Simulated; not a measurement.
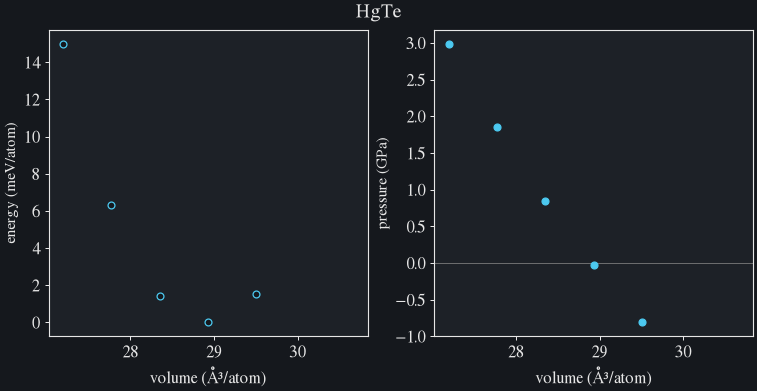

Plotted: energy and pressure against volume for HgTe, space group I-4m2 (No. 119).

Cell as given: a = 4.581 Å, b = 4.581 Å, c = 4.581 Å, α = 96.66°, β = 96.66°, γ = 140.19°; 2 atoms.

Calculation: all-electron LAPW DFT, no spin polarisation; energies at scaled volumes of the given cell, shape and fractions fixed, counted from the fit's minimum, third-order Birch-Murnaghan fit. Level: PBE.

k mesh 10×10×10; occupations Fermi–Dirac; smearing width 0.05 eV; potentials all electron LAPW, scalar relativistic; program settings basis error eV/atom 0.0005.

The points at volume 30.09 Å³/atom and 30.66 Å³/atom are left out of the plot. What values does the calculation give there?

| volume (Å³/atom) | energy (meV/atom) | pressure (GPa) |
| --- | --- | --- |
| 30.09 | 5.71 | −1.49 |
| 30.66 | 12.19 | −2.09 |

Caveats: spin-orbit coupling left out, heavy elements; shape and atomic fractions are frozen while scaling, which makes layered, chain and framework solids too stiff.

Cost: the PBE equation of state behind this (2 atoms in its input) took 6.6 min of wall time on one thread of AMD EPYC 7R13 (Zen 3). The host was shared, and the program was a development build.
